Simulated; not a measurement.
# EuH₂: spin-wave dispersion

EuH₂, hexagonal, space group P6₃/mmc (No. 194), a = 4.001 Å and c = 5.483 Å. Magnons computed with PBEsol with a Hubbard term (U − J = 6.0 eV on Eu, a chosen value on which the result depends), from exchange couplings between the atomic moments.

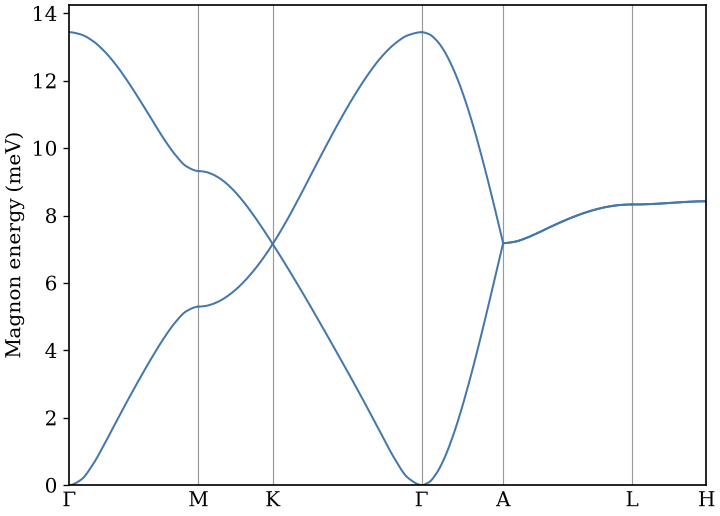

The order computed is ferromagnetic, with moments of 6.62 μB on Eu. It is the lowest of the few orders that were tried for this material, which needn't be the order found in nature. Two branches, one for each magnetic atom of the cell, reach up to 13.4 meV, at Γ. From Γ towards M the energy starts as the square of the wavevector, as it should in a ferromagnet. The calculation is adiabatic: no gap from magnetic anisotropy, and no damping, which in a metal can wash out the upper branches.

Whether EuH₂ takes this structure at room conditions isn't tested here.

Measured cost: 17 min on 4 threads of Arm Neoverse V1, shared host (SCF, exchange couplings and bands, from a saved state, PBEsol+U, spin-polarised, EuH2, 6 atoms, k-mesh 12×12×8, cutoff 420 eV). The earlier runs whose files it reads are not counted.
